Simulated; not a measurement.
# CH2GeNO radical: single points with varied inputs, part 2 of 2

Gaussian basis; the settings change from run to run. Earlier steps stand in the parts before.

## Step 7: CAM-B3LYP/cc-pVDZ

This run has atoms shaken by 0.03 Å, a grid of angular degree 23, D3(BJ) dispersion.

The input, in.yaml:

```yaml
crystal:
  periodic: [false, false, false]
  atoms:
    - {symbol: O, position_ang: [1.336985, -2.068783, 1.299746]}
    - {symbol: C, position_ang: [0.900757, -1.243257, 0.650074]}
    - {symbol: N, position_ang: [0.469443, -0.359278, -0.100001]}
    - {symbol: Ge, position_ang: [-0.947188, 0.692746, -0.527859]}
    - {symbol: H, position_ang: [-0.660335, 1.167036, -1.988729]}
    - {symbol: H, position_ang: [-0.998361, 1.819478, 0.486624]}
basis:
  gaussian: {orbitals: cc-pVDZ, final_grid: {core_spheres: 8, valence_spheres: 7, degree: 23}}
magnetization: {spin_polarized: true, initial_magnetization: 1}
hamiltonian: {xc: {name: CAM-B3LYP}, dispersion: d3bj}
output: {forces: true}
```

Command:

```bash
$ dft run in.yaml --threads 4 --pin off --events-out ev --progress --plain --max-ram 10444MiB
```

The program printed (excerpt; [...] marks lines left out):

```text
Functional definition: CAM-B3LYP
  name "CAM-B3LYP"
  cite "Yanai, Tew & Handy, Chem. Phys. Lett. 393, 51 (2004) doi:10.1016/j.cplett.2004.06.011"
  cite "Iikura, Tsuneda, Yanai & Hirao, J. Chem. Phys. 115, 3540 (2001) doi:10.1063/1.1383587"
  cite "Becke, Phys. Rev. A 38, 3098 (1988) doi:10.1103/PhysRevA.38.3098"
  cite "Lee, Yang & Parr, Phys. Rev. B 37, 785 (1988) doi:10.1103/PhysRevB.37.785"
  cite "Vosko, Wilk & Nusair, Can. J. Phys. 58, 1200 (1980) doi:10.1139/p80-159"
[...]
  # Exact exchange under (alpha + beta erf(omega r))/r, Becke's under what is left of 1/r.
[...]
811 factors; integrals over basis functions are off by at most 9.2e-4 eV
229 factors; integrals over basis functions are off by at most 6.8e-6 eV
[...]
mean field -61124.57630598 eV, -2246.2867475188 hartree, gradient 7.4e-5 eV, S^2 0.752216; 0 other end points of the search recorded, 0 dependent functions left out
[...]
reference -61124.57638571 eV, -2246.2867504488 hartree; 28, 27 occupied and 51, 52 virtual orbitals, 811 factors
Total energy: -61124.66692010 eV, -2246.2900775263 hartree
Atom 0 at     1.336985    -2.068783     1.299746 Å, force     1.436926    -2.484789     1.982597 eV/Å
Atom 1 at     0.900757    -1.243257     0.650074 Å, force    -2.420336     4.175446    -3.414452 eV/Å
Atom 2 at     0.469443    -0.359278    -0.100001 Å, force     1.385100    -1.970127     1.526925 eV/Å
Atom 3 at    -0.947188     0.692746    -0.527859 Å, force    -0.330463    -0.159893    -0.703586 eV/Å
Atom 4 at    -0.660335     1.167036    -1.988729 Å, force    -0.063706    -0.014982     0.302867 eV/Å
Atom 5 at    -0.998361     1.819478     0.486624 Å, force    -0.007521     0.454345     0.305650 eV/Å
Dipole moment:    -0.288599     0.250814    -0.093894 e Å
```

Run time: 1.4 s. Hardware: 4 threads of Arm Neoverse V1, shared host.

Largest force 5.912 eV/Å, dipole 1.89 D, ⟨S²⟩ 0.752.

## Step 8: B2PLYP/6-31G

Set apart from the defaults: atoms shaken by 0.15 Å, a point charge of 0.50 e beside it.

The input, in.yaml:

```yaml
crystal:
  periodic: [false, false, false]
  atoms:
    - {symbol: O, position_ang: [1.286419, -2.022237, 1.217149]}
    - {symbol: C, position_ang: [0.596958, -1.022627, 0.782382]}
    - {symbol: N, position_ang: [0.481062, -0.409831, -0.006742]}
    - {symbol: Ge, position_ang: [-0.857756, 0.546622, -0.581679]}
    - {symbol: H, position_ang: [-0.845648, 1.213653, -2.083408]}
    - {symbol: H, position_ang: [-1.131616, 1.787805, 0.504831]}
basis:
  gaussian: {orbitals: 6-31G, point_charges: [{charge: 0.50, position_ang: [4.813, 0.155, -0.690]}]}
magnetization: {spin_polarized: true, initial_magnetization: 1}
hamiltonian: {xc: {name: B2PLYP}}
```

Launched as before.

The program printed (excerpt; [...] marks lines left out):

```text
Functional definition: B2PLYP
  name "B2PLYP"
  cite "Grimme, J. Chem. Phys. 124, 034108 (2006) doi:10.1063/1.2148954"
  cite "Becke, Phys. Rev. A 38, 3098 (1988) doi:10.1103/PhysRevA.38.3098"
  cite "Lee, Yang & Parr, Phys. Rev. B 37, 785 (1988) doi:10.1103/PhysRevB.37.785"
[...]
651 factors; integrals over basis functions are off by at most 2.8e-4 eV
[...]
mean field -61086.88846503 eV, -2244.9017449097 hartree, gradient 5.0e-6 eV, S^2 0.751723; 0 other end points of the search recorded, 0 dependent functions left out
12 core orbitals not correlated: weight in the atoms' cores, before any rotation towards them, 1.000 or more for the frozen orbitals, at most 0.000 for the correlated occupied ones
reference -61086.88859883 eV, -2244.9017498267 hartree; 16, 15 occupied and 32, 33 virtual orbitals, 651 factors
second order -17.77205884 eV of doubles, -0.00000000 eV of singles
Total energy: -61091.68705471 eV, -2245.0780898280 hartree
```

It took 1.3 s on 4 threads of Arm Neoverse V1, shared host.

⟨S²⟩ 0.752.

## Step 9: MP2/def2-SVPD

Set apart from the defaults: restricted open-shell orbitals, correlated electrons set to outside_noble_gas.

The input, in.yaml:

```yaml
crystal:
  periodic: [false, false, false]
  atoms:
    - {symbol: O, position_ang: [1.357122, -2.072673, 1.314988]}
    - {symbol: C, position_ang: [0.895311, -1.238797, 0.643282]}
    - {symbol: N, position_ang: [0.480127, -0.380200, -0.084302]}
    - {symbol: Ge, position_ang: [-0.969132, 0.657503, -0.505953]}
    - {symbol: H, position_ang: [-0.705024, 1.161326, -1.939308]}
    - {symbol: H, position_ang: [-1.016304, 1.808742, 0.525193]}
basis:
  gaussian: {orbitals: def2-SVPD}
magnetization: {spin_polarized: false, initial_magnetization: 1}
hamiltonian: {xc: {name: HF}}
correlation: {method: mp2, electrons: outside_noble_gas}
output: {forces: true}
```

The command is unchanged.

The program printed (excerpt; [...] marks lines left out):

```text
Functional definition: HF
  name "HF"
  cite "Fock, Z. Phys. 61, 126 (1930) doi:10.1007/BF01340294"
  parent pbe
[...]
1148 factors; integrals over basis functions are off by at most 1.3e-3 eV
[...]
mean field -61043.93189431 eV, -2243.3231200527 hartree, gradient 2.2e-6 eV, S^2 0.750000; 0 other end points of the search recorded, 0 dependent functions left out
[...]
17 core orbitals not correlated: weight in the atoms' cores, before any rotation towards them, 0.997 or more for the frozen orbitals, at most 0.001 for the correlated occupied ones
reference -61043.93189431 eV, -2243.3231200527 hartree; 11, 10 occupied and 89, 90 virtual orbitals, 1148 factors
second order -15.23915589 eV of doubles, -0.02434555 eV of singles
[...]
Total energy: -61059.19539574 eV, -2243.8840433844 hartree
Atom 0 at     1.357122    -2.072673     1.314988 Å, force     0.703238    -1.262834     1.024416 eV/Å
Atom 1 at     0.895311    -1.238797     0.643282 Å, force     0.044661    -0.134074     0.120470 eV/Å
Atom 2 at     0.480127    -0.380200    -0.084302 Å, force    -0.399953     1.050528    -0.973215 eV/Å
Atom 3 at    -0.969132     0.657503    -0.505953 Å, force    -0.246895     0.412916    -0.168352 eV/Å
Atom 4 at    -0.705024     1.161326    -1.939308 Å, force    -0.063172    -0.009739     0.055727 eV/Å
Atom 5 at    -1.016304     1.808742     0.525193 Å, force    -0.037878    -0.056799    -0.059046 eV/Å
Dipole moment:    -0.380950     0.355740    -0.198976 e Å
```

Wall time 3.7 s (4 threads of Arm Neoverse V1, shared host); peak memory 0.41 GiB.

Largest force 1.772 eV/Å, dipole 2.68 D.

## Step 10: B3LYP5/def2-SVP

Options: multiplicity 4, atoms shaken by 0.08 Å, relativity set to none, the search for lower states set to off.

The input, in.yaml:

```yaml
crystal:
  periodic: [false, false, false]
  atoms:
    - {symbol: O, position_ang: [1.228859, -2.063548, 1.362989]}
    - {symbol: C, position_ang: [1.009147, -1.226277, 0.655937]}
    - {symbol: N, position_ang: [0.433253, -0.389237, 0.006130]}
    - {symbol: Ge, position_ang: [-1.031924, 0.512496, -0.465578]}
    - {symbol: H, position_ang: [-0.705597, 1.242598, -2.022654]}
    - {symbol: H, position_ang: [-0.892112, 1.867455, 0.557546]}
basis:
  gaussian: {orbitals: def2-SVP}
magnetization: {spin_polarized: true, initial_magnetization: 3}
hamiltonian: {xc: {name: B3LYP5}, pseudopotentials: {relativity: none}}
scf: {lower_state_search: off}
output: {forces: true}
```

Same command.

The program printed (excerpt; [...] marks lines left out):

```text
Functional definition: B3LYP5
  name "B3LYP5"
  cite "Stephens, Devlin, Chabalowski & Frisch, J. Phys. Chem. 98, 11623 (1994) doi:10.1021/j100096a001"
  cite "Becke, Phys. Rev. A 38, 3098 (1988) doi:10.1103/PhysRevA.38.3098"
  cite "Lee, Yang & Parr, Phys. Rev. B 37, 785 (1988) doi:10.1103/PhysRevB.37.785"
  cite "Vosko, Wilk & Nusair, Can. J. Phys. 58, 1200 (1980) doi:10.1139/p80-159"
[...]
834 factors; integrals over basis functions are off by at most 9.6e-4 eV
[...]
mean field -61102.38714509 eV, -2245.4713108965 hartree, gradient 2.3e-6 eV, S^2 3.765416; 0 other end points of the search recorded, 0 dependent functions left out
[...]
reference -61102.38735888 eV, -2245.4713187530 hartree; 29, 26 occupied and 55, 58 virtual orbitals, 834 factors
Total energy: -61102.38735888 eV, -2245.4713187530 hartree
Atom 0 at     1.228859    -2.063548     1.362989 Å, force    -0.089497    -7.186323     7.289959 eV/Å
Atom 1 at     1.009147    -1.226277     0.655937 Å, force     5.333215     1.818317    -4.280581 eV/Å
Atom 2 at     0.433253    -0.389237     0.006130 Å, force    -3.012264     4.554604    -2.765593 eV/Å
Atom 3 at    -1.031924     0.512496    -0.465578 Å, force    -2.371254     2.660864    -0.830312 eV/Å
Atom 4 at    -0.705597     1.242598    -2.022654 Å, force     0.214230    -0.806802     1.142154 eV/Å
Atom 5 at    -0.892112     1.867455     0.557546 Å, force    -0.074429    -1.040661    -0.555627 eV/Å
Dipole moment:    -0.269212     0.181339    -0.093849 e Å
Checks for a lower state left out: stability, starts, cluster_reference, orbital_swaps, neighbouring_geometries, increment
```

Wall time 1.6 s (4 threads of Arm Neoverse V1, shared host).

Largest force 10.237 eV/Å, dipole 1.62 D, ⟨S²⟩ 3.765.

## Step 11: The runs in one table

```tsv
level	charge	multiplicity	geometry	functions	energy (eV)	time
PBE0-DH/cc-pVDZ	0	2	relaxed	79	-61107.386	4.1 s
revPBE0/aug-cc-pVDZ	-1	1	shaken	123	-61113.917	1.6 s
PBEsol/x2c-TZVPPall	0	4	relaxed, point charge	169	-61643.756	5.5 s
B97/def2-TZVP	1	1	relaxed	153	-61113.053	6.5 s
PBE0-DH/cc-pVDZ	0	2	relaxed, point charge	79	-61107.488	4.1 s
CAM-B3LYP/cc-pVDZ	0	2	shaken	79	-61124.667	1.4 s
B2PLYP/6-31G	0	2	shaken, point charge	60	-61091.687	1.3 s
MP2/def2-SVPD	0	2	relaxed	117	-61059.195	3.7 s
B3LYP5/def2-SVP	0	4	shaken	84	-61102.387	1.6 s
```

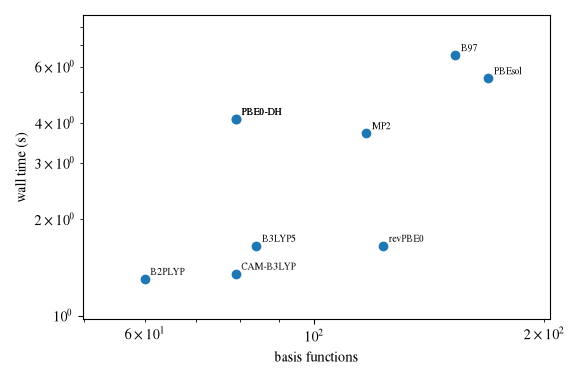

Wall time against the number of basis functions (shared host).

## Step 12: Results

The summary covers parts 1 to 2.

| quantity | value |
| --- | --- |
| runs | 9 |
| quickest | B2PLYP/6-31G, 1.3 s |
| slowest | B97/def2-TZVP, 6.5 s |
| spread of total energies, same state and geometry | 48.2 eV |
| dipole, same state and geometry | 2.55 to 2.68 D |

**Reading.** B97/def2-TZVP took 5 times as long as B2PLYP/6-31G. The jobs differ in tasks and options as well as level. Total energies at one charge and spin differ by 48 eV between levels, so only differences within one level mean anything. At the PBE0-D4/def2-TZVP geometry and in the same state, runs without warnings or point charges leave forces up to 1.77 eV/Å (MP2/def2-SVPD), against 5.9 eV/Å where the atoms were moved.
